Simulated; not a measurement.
# Preparing CaWO4 (C2/c) as a host crystal, part 3 of 3

Aim: the runs on the perfect crystal CaWO4 (C2/c) that a defect calculation needs first.

Plane-wave PAW DFT, LDA; relaxation of the host's cell and atoms; PAW set soft_1 (the session's first sound run).

So far. Step 3 (Dielectric tensors of the host): The principal values of the electronic dielectric tensor are 3.96, 4.14 and 4.14. The principal values of the static dielectric tensor are 10.50, 10.96 and 19.48.

## Step 6: Defect free supercell relaxed from its symmetric sites

This cell, the one that will hold the defects, is built from the relaxed host. Its coarser k-points can move the atoms a little, so it is relaxed from the symmetric sites, as the reference for the test of stability.

This step: plane-wave PAW DFT, LDA; relaxation of the defect-free supercell from its symmetric sites; PAW set soft_1.

pristine.symmetric/input.yaml reads:

```yaml
crystal:
  lattice:
    - [3.5957385835, -5.5020994291, -0.0077791043]
    - [3.5957385835, 5.5020994291, -0.0077791043]
    - [-7.0161073825, 0.0, 7.3853521022]
  atoms:
    - { symbol: Ca, position: [0.6262354619, 0.3737645381, 0.125] }
    - { symbol: Ca, position: [0.3737645381, 0.6262354619, 0.375] }
    - { symbol: W, position: [0.1183950208, 0.8816049792, 0.125] }
    - { symbol: W, position: [0.8816049792, 0.1183950208, 0.375] }
    - { symbol: O, position: [0.94548608, 0.3683220218, 0.3334472562] }
    - { symbol: O, position: [0.6316779782, 0.05451392, 0.4165527438] }
    - { symbol: O, position: [0.05451392, 0.6316779782, 0.1665527438] }
    - { symbol: O, position: [0.3683220218, 0.94548608, 0.0834472562] }
    - { symbol: O, position: [0.2747473796, 0.2060116049, 0.330370449] }
    - { symbol: O, position: [0.7939883951, 0.7252526204, 0.419629551] }
    - { symbol: O, position: [0.7252526204, 0.7939883951, 0.169629551] }
    - { symbol: O, position: [0.2060116049, 0.2747473796, 0.080370449] }
    - { symbol: Ca, position: [0.6262354619, 0.3737645381, 0.625] }
    - { symbol: Ca, position: [0.3737645381, 0.6262354619, 0.875] }
    - { symbol: W, position: [0.1183950208, 0.8816049792, 0.625] }
    - { symbol: W, position: [0.8816049792, 0.1183950208, 0.875] }
    - { symbol: O, position: [0.94548608, 0.3683220218, 0.8334472562] }
    - { symbol: O, position: [0.6316779782, 0.05451392, 0.9165527438] }
    - { symbol: O, position: [0.05451392, 0.6316779782, 0.6665527438] }
    - { symbol: O, position: [0.3683220218, 0.94548608, 0.5834472562] }
    - { symbol: O, position: [0.2747473796, 0.2060116049, 0.830370449] }
    - { symbol: O, position: [0.7939883951, 0.7252526204, 0.919629551] }
    - { symbol: O, position: [0.7252526204, 0.7939883951, 0.669629551] }
    - { symbol: O, position: [0.2060116049, 0.2747473796, 0.580370449] }
basis:
  ecutwfc: 420
  xc_grid: 2
hamiltonian:
  xc: lda
  pseudopotentials: { kind: paw, paw: { folder: soft_1 }, xc_functional: pbe }
kpoints:
  mp_grid: { grid: [1, 1, 1] }
scf:
  occupations: { method: fermi_dirac, width: 0.01 }
  max_iter: 80
output:
  forces: true
relax:
  f_tol: 0.01
  max_steps: 60
  escape_saddle: false
checkpoint:
  write: "../pristine.symmetric.run"
  compress: false
  write_wavefunctions: false
  write_every: 100000
```

The run is started by

```bash
$ dft run input.yaml --threads 4 --pin off --max-ram 15073MiB --backend cpu --events-out ev --progress --plain --runs-dir out
```

Numbers of over 12 decimals in the logs are rounded to 6 here.

Log:

```text
[...]
Crystal: 24 atoms, lattice volume = 291.625 Å³
Basis set: ecut = 420 eV, 5693 PW (Γ), exchange–correlation on 90×90×144 points (8 copies of the dense FFT grid, shifted against one another)
Bands: 120, of which v1, the nominal top of the filled ones, is band 96 counted from 1 (95 counted from 0)
Symmetry: 8 space group operations
[...]
k-points: 1
[...]
SCF iter   1: F=—  HF=-56540.331236 eV  |F-HF|=—  |Δ(HF+E_count)|=         —  Δρ=1.05e-1  dr2=6.69e1  ethr=3.10e-3  ⟨swp⟩=9.0  Hψ=581  notcnv=0  defer=1
[...]
SCF iter   8: F=-56521.591841 eV  HF=-56521.591842 eV  |F-HF|=4.94e-7  |Δ(HF+E_count)|=   5.74e-6  Δρ=1.85e-5  dr2=1.12e-6  ethr=1.30e-9  ⟨swp⟩=4.0  Hψ=364  notcnv=0
SCF 1 converged in 8 iterations: F = -56521.591841 eV  dr2 = 1.12e-6
[...]
relax step   1: F+E_penalty+E_count = -56521.59184109 eV  Δ(F+E_penalty+E_count) = +0.000e0 eV  max|allowed force component| = 2.495e-1 eV/Å  Δτ_max = 0.0000 Å  (8 SCF iters, dr2 threshold 2.50e-6 eV, accepted)
[...]
relax step   2: F+E_penalty+E_count = -56521.63439489 eV  Δ(F+E_penalty+E_count) = -4.255e-2 eV  max|allowed force component| = 1.241e-1 eV/Å  Δτ_max = 0.0598 Å  (6 SCF iters, dr2 threshold 3.89e-6 eV, accepted)
relax step   3: F+E_penalty+E_count = -56521.64768758 eV  Δ(F+E_penalty+E_count) = -1.329e-2 eV  max|allowed force component| = 3.159e-2 eV/Å  Δτ_max = 0.0195 Å  (6 SCF iters, dr2 threshold 9.62e-7 eV, accepted)
relax step   4: F+E_penalty+E_count = -56521.64901200 eV  Δ(F+E_penalty+E_count) = -1.324e-3 eV  max|allowed force component| = 1.064e-1 eV/Å  Δτ_max = 0.0069 Å  (7 SCF iters, accepted)
relax step   5: F+E_penalty+E_count = -56521.64989175 eV  Δ(F+E_penalty+E_count) = -8.797e-4 eV  max|allowed force component| = 1.532e-2 eV/Å  Δτ_max = 0.0053 Å  (5 SCF iters, dr2 threshold 7.33e-7 eV, accepted)
relax step   6: F+E_penalty+E_count = -56521.65003606 eV  Δ(F+E_penalty+E_count) = -1.443e-4 eV  max|allowed force component| = 1.399e-2 eV/Å  Δτ_max = 0.0031 Å  (6 SCF iters, accepted)
SCF iter   1: F=—  HF=-56521.650443 eV  |F-HF|=—  |Δ(HF+E_count)|=         —  Δρ=1.11e-4  dr2=2.12e-5  ethr=3.84e-7  ⟨swp⟩=2.0  Hψ=215  notcnv=0  defer=16
[...]
SCF iter   4: F=-56521.650101 eV  HF=-56521.650101 eV  |F-HF|=2.22e-8  |Δ(HF+E_count)|=   2.13e-7  Δρ=5.55e-6  dr2=6.17e-8  ethr=5.21e-11  ⟨swp⟩=3.0  Hψ=399  notcnv=0
SCF 7 converged in 4 iterations: F = -56521.650101 eV  dr2 = 6.17e-8
relax step   7: F+E_penalty+E_count = -56521.65010067 eV  Δ(F+E_penalty+E_count) = -6.461e-5 eV  max|allowed force component| = 4.166e-3 eV/Å  Δτ_max = 0.0010 Å  (4 SCF iters, accepted)
[...]
the band table was solved once a step of the walk had ended and its energy, with any forces and stress, was formed, with the checks that follow a solve (568 applications of the Hamiltonian). They found nothing against the state; [...]
SCF converged after 4 iterations
Free energy (F): -56521.650101 eV
[...]
Internal energy: -56521.650101 eV  (E = F + TS)
E sigma→0 (E₀):  -56521.650101 eV
Fermi energy:    9.852921 eV
[...]
--- Forces (eV/Å), atoms counted from 1 ---
  atom   1  Ca     0.00000000    -0.00416583     0.00000000
  atom   2  Ca     0.00000000     0.00416583    -0.00000000
  atom   3  W     -0.00000000     0.00343545     0.00000000
  atom   4  W      0.00000000    -0.00343545    -0.00000000
  atom   5  O      0.00050322     0.00209562    -0.00099052
  atom   6  O     -0.00050322     0.00209562     0.00099052
  atom   7  O     -0.00050322    -0.00209562     0.00099052
  atom   8  O      0.00050322    -0.00209562    -0.00099052
  atom   9  O     -0.00010678    -0.00203779    -0.00137009
  atom  10  O      0.00010678    -0.00203779     0.00137009
  atom  11  O      0.00010678     0.00203779     0.00137009
  atom  12  O     -0.00010678     0.00203779    -0.00137009
  atom  13  Ca     0.00000000    -0.00416583     0.00000000
  atom  14  Ca    -0.00000000     0.00416583    -0.00000000
  atom  15  W     -0.00000000     0.00343545     0.00000000
  atom  16  W      0.00000000    -0.00343545    -0.00000000
  atom  17  O      0.00050322     0.00209562    -0.00099052
  atom  18  O     -0.00050322     0.00209562     0.00099052
  atom  19  O     -0.00050322    -0.00209562     0.00099052
  atom  20  O      0.00050322    -0.00209562    -0.00099052
  atom  21  O     -0.00010678    -0.00203779    -0.00137009
  atom  22  O      0.00010678    -0.00203779     0.00137009
  atom  23  O      0.00010678     0.00203779     0.00137009
  atom  24  O     -0.00010678     0.00203779    -0.00137009
  max |Σ_I F_I| component: 8.67e-19 eV/Å
--- Band table (eV) ---
[...]
--- Relaxed structure (7 steps of the walk, 7 accepted, 0 SCFs on fresh bases) ---
  F+E_penalty+E_count = -56521.65010067 eV   max|allowed force component| = 4.166e-3 eV/Å
  atoms:
    - { symbol: Ca, position: [0.624886, 0.375114, 0.125000] }
    - { symbol: Ca, position: [0.375114, 0.624886, 0.375] }
    - { symbol: W, position: [0.120727, 0.879273, 0.125000] }
    - { symbol: W, position: [0.879273, 0.120727, 0.375] }
    - { symbol: O, position: [0.944395, 0.365606, 0.329272] }
    - { symbol: O, position: [0.634394, 0.055605, 0.420728] }
    - { symbol: O, position: [0.055605, 0.634394, 0.170728] }
    - { symbol: O, position: [0.365606, 0.944395, 0.079272] }
    - { symbol: O, position: [0.279108, 0.206361, 0.328512] }
    - { symbol: O, position: [0.793639, 0.720892, 0.421488] }
    - { symbol: O, position: [0.720892, 0.793639, 0.171488] }
    - { symbol: O, position: [0.206361, 0.279108, 0.078512] }
    - { symbol: Ca, position: [0.624886, 0.375114, 0.625] }
    - { symbol: Ca, position: [0.375114, 0.624886, 0.875] }
    - { symbol: W, position: [0.120727, 0.879273, 0.625] }
    - { symbol: W, position: [0.879273, 0.120727, 0.875] }
    - { symbol: O, position: [0.944395, 0.365606, 0.829272] }
    - { symbol: O, position: [0.634394, 0.055605, 0.920728] }
    - { symbol: O, position: [0.055605, 0.634394, 0.670728] }
    - { symbol: O, position: [0.365606, 0.944395, 0.579272] }
    - { symbol: O, position: [0.279108, 0.206361, 0.828512] }
    - { symbol: O, position: [0.793639, 0.720892, 0.921488] }
    - { symbol: O, position: [0.720892, 0.793639, 0.671488] }
    - { symbol: O, position: [0.206361, 0.279108, 0.578512] }
```

The job ended after 5.3 s (4 threads of Arm Neoverse V2, shared host; peak memory 0.4 GiB).

Relaxation path:

```
step  energy less that of the first step (eV)  largest force component (eV/Å)
   1                                   0.0000                          0.2495
   2                                  -0.0426                          0.1241
   3                                  -0.0558                          0.0316
   4                                  -0.0572                          0.1064
   5                                  -0.0581                          0.0153
   6                                  -0.0582                          0.0140
   7                                  -0.0583                          0.0042
```

The run keeps the 8 symmetry operations that it works with, so distortions that break them were not tested.

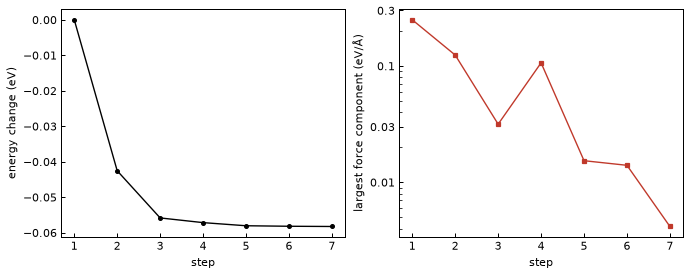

Energy and largest force along the relaxation.

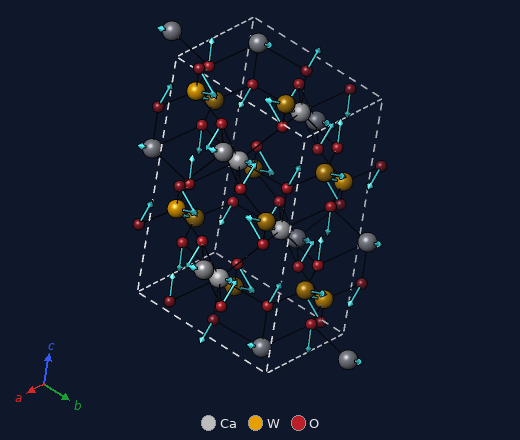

Displacements in the relaxation, exaggerated; the longest in the cell stands for 0.04 Å. Some periodic images of atoms are drawn too.

The atoms that moved most (Å):

```csv
atom,dx,dy,dz,length
O23,-0.030,0.022,0.014,0.040
O22,-0.030,-0.022,0.014,0.040
O12,0.030,0.022,-0.014,0.040
O9,0.030,-0.022,-0.014,0.040
O11,-0.030,0.022,0.014,0.040
O10,-0.030,-0.022,0.014,0.040
O21,0.030,-0.022,-0.014,0.040
O24,0.030,0.022,-0.014,0.040
```

Final coordinates:

```xyz
24
Lattice="3.5957 -5.5021 -0.0078 3.5957 5.5021 -0.0078 -7.0161 0.0000 7.3854" Properties=species:S:1:pos:R:3 pbc="T T T"
Ca    2.7187   -1.3743    0.9154
Ca    0.9647    1.3743    2.7617
W     2.7187    4.1736    0.9154
W     0.9647   -4.1736    2.7617
O     2.4002   -3.1846    2.4216
O    -0.4708   -3.1846    3.1019
O     1.2832    3.1846    1.2555
O     4.1542    3.1846    0.5753
O    -0.5593   -0.4003    2.4224
O     2.4887   -0.4003    3.1011
O     4.2427    0.4003    1.2547
O     1.1948    0.4003    0.5761
Ca   -0.7893   -1.3743    4.6081
Ca   -2.5434    1.3743    6.4544
W    -0.7893    4.1736    4.6081
W    -2.5434   -4.1736    6.4544
O    -1.1078   -3.1846    6.1143
O    -3.9789   -3.1846    6.7945
O    -2.2248    3.1846    4.9482
O     0.6462    3.1846    4.2679
O    -4.0673   -0.4003    6.1151
O    -1.0194   -0.4003    6.7937
O     0.7346    0.4003    4.9474
O    -2.3133    0.4003    4.2687
```

The relaxation ends 2.4 meV an atom lower, with a largest force component of 0.0042 eV/Å.

## Step 7: Defect free supercell relaxed from displaced atoms

This step: plane-wave PAW DFT, LDA; relaxation of the defect-free supercell from random displacements, a test of the host's stability; PAW set soft_1.

pristine.rattled/input.yaml, as its differences from pristine.symmetric/input.yaml of step 6:

```diff
@@ -45,6 +45,6 @@
   f_tol: 0.01
-  max_steps: 60
-  escape_saddle: false
+  max_steps: 120
+  random_displacement: { amplitude: 0.08, seed: 9038 }
 checkpoint:
-  write: "../pristine.symmetric.run"
+  write: "../pristine.rattled.run"
   compress: false
```

Log:

```text
[...]
Crystal: 24 atoms, lattice volume = 291.625 Å³
Basis set: ecut = 420 eV, 5693 PW (Γ), exchange–correlation on 90×90×144 points (8 copies of the dense FFT grid, shifted against one another)
Bands: 120, of which v1, the nominal top of the filled ones, is band 96 counted from 1 (95 counted from 0)
Symmetry: 1 space group operations
k-points: 1
[...]
SCF iter   1: F=—  HF=-56539.411287 eV  |F-HF|=—  |Δ(HF+E_count)|=         —  Δρ=1.05e-1  dr2=6.65e1  ethr=3.10e-3  ⟨swp⟩=9.0  Hψ=586  notcnv=0  defer=1
[...]
SCF iter   8: F=-56520.667895 eV  HF=-56520.667896 eV  |F-HF|=3.75e-7  |Δ(HF+E_count)|=   1.23e-6  Δρ=2.37e-5  dr2=1.42e-6  ethr=1.30e-9  ⟨swp⟩=3.0  Hψ=400  notcnv=0
SCF 1 converged in 8 iterations: F = -56520.667895 eV  dr2 = 1.42e-6
[...]
relax step   1: F+E_penalty+E_count = -56520.66789523 eV  Δ(F+E_penalty+E_count) = +0.000e0 eV  max|allowed force component| = 3.722e0 eV/Å  Δτ_max = 0.0000 Å  (8 SCF iters, dr2 threshold 2.50e-6 eV, accepted)
[...]
relax step   2: F+E_penalty+E_count = -56521.43039990 eV  Δ(F+E_penalty+E_count) = -7.625e-1 eV  max|allowed force component| = 1.051e0 eV/Å  Δτ_max = 0.1411 Å  (7 SCF iters, dr2 threshold 1.00e-4 eV, accepted)
relax step   3: F+E_penalty+E_count = -56521.63962241 eV  Δ(F+E_penalty+E_count) = -2.092e-1 eV  max|allowed force component| = 1.993e-1 eV/Å  Δτ_max = 0.1082 Å  (7 SCF iters, dr2 threshold 6.90e-5 eV, accepted)
relax step   4: F+E_penalty+E_count = -56521.64978148 eV  Δ(F+E_penalty+E_count) = -1.016e-2 eV  max|allowed force component| = 2.719e-2 eV/Å  Δτ_max = 0.0299 Å  (6 SCF iters, dr2 threshold 2.48e-6 eV, accepted)
SCF iter   1: F=—  HF=-56521.650515 eV  |F-HF|=—  |Δ(HF+E_count)|=         —  Δρ=5.40e-4  dr2=3.72e-4  ethr=2.59e-6  ⟨swp⟩=3.0  Hψ=235  notcnv=0  defer=16
[...]
SCF iter   6: F=-56521.650094 eV  HF=-56521.650094 eV  |F-HF|=5.84e-8  |Δ(HF+E_count)|=   6.46e-9  Δρ=5.04e-6  dr2=7.02e-8  ethr=5.21e-11  ⟨swp⟩=4.0  Hψ=355  notcnv=0
SCF 5 converged in 6 iterations: F = -56521.650094 eV  dr2 = 7.02e-8
relax step   5: F+E_penalty+E_count = -56521.65009401 eV  Δ(F+E_penalty+E_count) = -3.125e-4 eV  max|allowed force component| = 5.094e-3 eV/Å  Δτ_max = 0.0042 Å  (6 SCF iters, accepted)
[...]
SCF converged after 6 iterations
Free energy (F): -56521.650094 eV
[...]
Internal energy: -56521.650094 eV  (E = F + TS)
E sigma→0 (E₀):  -56521.650094 eV
Fermi energy:    9.853729 eV
[...]
--- Forces (eV/Å), atoms counted from 1 ---
  atom   1  Ca    -0.00063087     0.00043494    -0.00027951
  atom   2  Ca     0.00048965    -0.00001021    -0.00089799
  atom   3  W     -0.00001000     0.00509415    -0.00083669
  atom   4  W      0.00027091    -0.00451001    -0.00050095
  atom   5  O      0.00076742     0.00046510    -0.00118223
  atom   6  O     -0.00074925     0.00148733     0.00148573
  atom   7  O     -0.00049085    -0.00067022     0.00122063
  atom   8  O      0.00089011    -0.00077701    -0.00079266
  atom   9  O      0.00042170    -0.00003436     0.00250782
  atom  10  O     -0.00015653    -0.00084534    -0.00232339
  atom  11  O      0.00053659     0.00132822    -0.00166574
  atom  12  O      0.00013895     0.00054782     0.00196805
  atom  13  Ca    -0.00000980    -0.00056244     0.00035700
  atom  14  Ca    -0.00034940     0.00032413     0.00010972
  atom  15  W     -0.00053385     0.00416240    -0.00027367
  atom  16  W     -0.00150435    -0.00439774    -0.00004468
  atom  17  O      0.00130252     0.00131030    -0.00113483
  atom  18  O     -0.00028640     0.00006951     0.00083725
  atom  19  O     -0.00110309    -0.00079295     0.00186349
  atom  20  O      0.00180614    -0.00206292    -0.00103678
  atom  21  O     -0.00078810    -0.00025566     0.00260816
  atom  22  O      0.00014711    -0.00100742    -0.00184535
  atom  23  O     -0.00029124     0.00040143    -0.00262437
  atom  24  O      0.00011049     0.00029989     0.00246454
  max |Σ_I F_I| component: 2.21e-5 eV/Å
--- Band table (eV) ---
[...]
--- Relaxed structure (5 steps of the walk, 5 accepted, 0 SCFs on fresh bases) ---
  F+E_penalty+E_count = -56521.65009401 eV   max|allowed force component| = 5.094e-3 eV/Å
  atoms:
    - { symbol: Ca, position: [0.628447, 0.375380, 0.124982] }
    - { symbol: Ca, position: [0.378606, 0.625189, 0.375004] }
    - { symbol: W, position: [0.124343, 0.879414, 0.124966] }
    - { symbol: W, position: [0.882648, 0.121054, 0.374952] }
    - { symbol: O, position: [0.947879, 0.365972, 0.329240] }
    - { symbol: O, position: [0.637710, 0.055816, 0.420649] }
    - { symbol: O, position: [0.059085, 0.634453, 0.170647] }
    - { symbol: O, position: [0.369252, 0.944653, 0.079245] }
    - { symbol: O, position: [0.282615, 0.206525, 0.328361] }
    - { symbol: O, position: [0.797207, 0.721221, 0.421577] }
    - { symbol: O, position: [0.724421, 0.793954, 0.171562] }
    - { symbol: O, position: [0.209835, 0.279410, 0.078391] }
    - { symbol: Ca, position: [0.628411, 0.375369, 0.624961] }
    - { symbol: Ca, position: [0.378621, 0.625200, 0.874960] }
    - { symbol: W, position: [0.124315, 0.879473, 0.624973] }
    - { symbol: W, position: [0.882731, 0.121154, 0.875001] }
    - { symbol: O, position: [0.947916, 0.366029, 0.829254] }
    - { symbol: O, position: [0.637747, 0.055871, 0.920663] }
    - { symbol: O, position: [0.059073, 0.634506, 0.670644] }
    - { symbol: O, position: [0.369186, 0.944665, 0.579227] }
    - { symbol: O, position: [0.282650, 0.206612, 0.828379] }
    - { symbol: O, position: [0.797244, 0.721195, 0.921580] }
    - { symbol: O, position: [0.724480, 0.794048, 0.671605] }
    - { symbol: O, position: [0.209784, 0.279379, 0.578356] }
```

It took 4.5 s on 4 threads; peak memory 0.36 GiB; 15 s of CPU time.

Step by step:

```csv
step,energy less that of the first step (eV),largest force component (eV/Å)
1,0.0000,3.7222
2,-0.7625,1.0511
3,-0.9717,0.1993
4,-0.9819,0.0272
5,-0.9822,0.0051
```

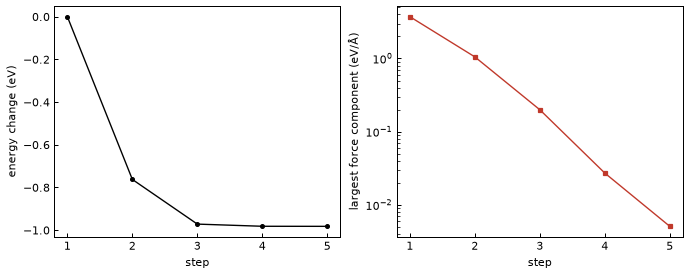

Energy and largest force along the relaxation.

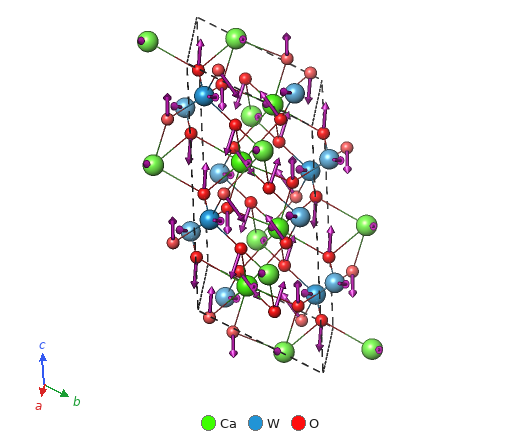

Displacements in the relaxation from the typed sites, exaggerated, the mean shift taken out; the longest in the cell stands for 0.04 Å. Some periodic images of atoms are drawn too.

The atoms that moved most (Å, from the sites as typed, ahead of the random displacement, the mean shift of all atoms taken out):

```
atom      dx      dy      dz  length
 O24   0.031   0.023  -0.015   0.041
 O21   0.031  -0.022  -0.014   0.041
  O9   0.030  -0.023  -0.015   0.041
 O12   0.031   0.022  -0.014   0.041
 O22  -0.030  -0.022   0.015   0.041
 O23  -0.030   0.022   0.015   0.040
 O11  -0.031   0.022   0.015   0.040
 O10  -0.030  -0.022   0.015   0.040
```

The relaxed structure:

```xyz
24
Lattice="3.5957 -5.5021 -0.0078 3.5957 5.5021 -0.0078 -7.0161 0.0000 7.3854" Properties=species:S:1:pos:R:3 pbc="T T T"
Ca    2.7326   -1.3924    0.9152
Ca    0.9783    1.3567    2.7617
W     2.7325    4.1545    0.9151
W     0.9783   -4.1904    2.7613
O     2.4143   -3.2017    2.4213
O    -0.4576   -3.2016    3.1012
O     1.2965    3.1657    1.2549
O     4.1685    3.1659    0.5750
O    -0.5450   -0.4187    2.4213
O     2.5020   -0.4181    3.1017
O     4.2560    0.3826    1.2552
O     1.2092    0.3828    0.5751
Ca   -0.7755   -1.3923    4.6077
Ca   -2.5293    1.3567    6.4541
W    -0.7755    4.1550    4.6078
W    -2.5294   -4.1903    6.4544
O    -1.0935   -3.2016    6.1141
O    -3.9654   -3.2015    6.7940
O    -2.2114    3.1661    4.9475
O     0.6603    3.1663    4.2676
O    -4.0527   -0.4184    6.1141
O    -1.0060   -0.4184    6.7944
O     0.7482    0.3828    4.9482
O    -2.2989    0.3829    4.2676
```

The relaxation ends 41 meV an atom lower than the displaced start, with a largest force component of 0.0051 eV/Å.

## Step 8: Summary of results

* primitive cell vectors, lengths: 6.573, 6.573, 5.093 Å
* electronic dielectric constant: principal values (3.96, 4.14, 4.14)
* static dielectric constant: principal values (10.50, 10.96, 19.48)
* gap on the k-mesh of the response run (PBEsol): 4.05 eV
* supercell relaxed in its symmetry less the displaced and relaxed one: 0.000 eV
* energy an atom at the zone centre alone less that on the dense mesh: 0.021 eV

What this shows: Step 6: From the first step to the last the energy fell by 0.058 eV, and the largest move was 0.040 Å (O23 and 7 other atoms alike). Step 7: The energy fell by 0.982 eV from the randomly displaced start; against the sites as typed, O24 ends farthest off, by 0.04 Å, once the mean shift is taken out. The displaced cell ends within 0.01 eV of the symmetric one relaxed in its symmetry, so no lower structure shows in this supercell. The k-mesh can miss the band edges, so this gap is an upper bound at this level. All at zero temperature.

[Logs are printed without paths, hosts, clocks, repeated set-up lines and the standing remarks that a program may print on its own settings, such as how far it seeks lower states.]

[Hosts, paths, dates, database ids (printed as entryN), source tags and the programs' standing remarks are cut or masked in the printed files.]

[Runs of the host that timed out are not shown.]

[For some hosts the program warned that the k-mesh of the response run may be too coarse for force constants and the static dielectric constant; such warnings are not always shown.]
